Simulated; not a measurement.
System: EuAlAu, space group Pnma, 12 atoms in the cell.

```cif
data_structure
_symmetry_space_group_name_H-M 'P 1'
_symmetry_Int_Tables_number 1
_cell_length_a 7.5597
_cell_length_b 4.6400
_cell_length_c 7.7370
_cell_angle_alpha 90.000
_cell_angle_beta 90.000
_cell_angle_gamma 90.000
_cell_volume 271.39
loop_
_atom_site_label
_atom_site_type_symbol
_atom_site_fract_x
_atom_site_fract_y
_atom_site_fract_z
_atom_site_occupancy
Al1 Al 0.65453 0.75000 0.07256 1
Al2 Al 0.15453 0.75000 0.42744 1
Al3 Al 0.34547 0.25000 0.92744 1
Al4 Al 0.84547 0.25000 0.57256 1
Au1 Au 0.79981 0.75000 0.39130 1
Au2 Au 0.29981 0.75000 0.10870 1
Au3 Au 0.20019 0.25000 0.60870 1
Au4 Au 0.70019 0.25000 0.89130 1
Eu1 Eu 0.51566 0.75000 0.68042 1
Eu2 Eu 0.01566 0.75000 0.81958 1
Eu3 Eu 0.48434 0.25000 0.31958 1
Eu4 Eu 0.98434 0.25000 0.18042 1
```

Level of theory: DFT PBEsol, scalar-relativistic, plane waves, PAW, spin-polarised, 4×4×4 k mesh, 420 eV cutoff.

How will the Eu f shell be filled?

Counting eigenvalues over 0.6 as filled, Eu has 7 filled f states (f⁷), 7 up and 0 down; the eigenvalues sum to 6.8.

The run may have settled in a state above the lowest, so this need not be the ground state. The k mesh is coarse for this system. Spin-orbit coupling is left out, which matters for Au and Eu. Open shells can settle in several states, and this one need not be the lowest.

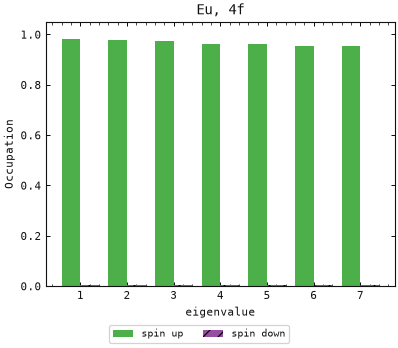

Eigenvalues of the local occupation matrix of the f shell (Löwdin-orthogonalised atomic projectors).

Time and hardware: the PBEsol single point behind this (12 atoms in its input) took 25 s (wall time) on 8 threads of Arm Neoverse V2, with a peak memory of 2.1 GiB. Command: `dft run input.yaml --threads 8 --pin off --max-ram 14336MiB --backend cpu --events-out ev --progress --plain --runs-dir out`. The host was shared, and the program was a development build.
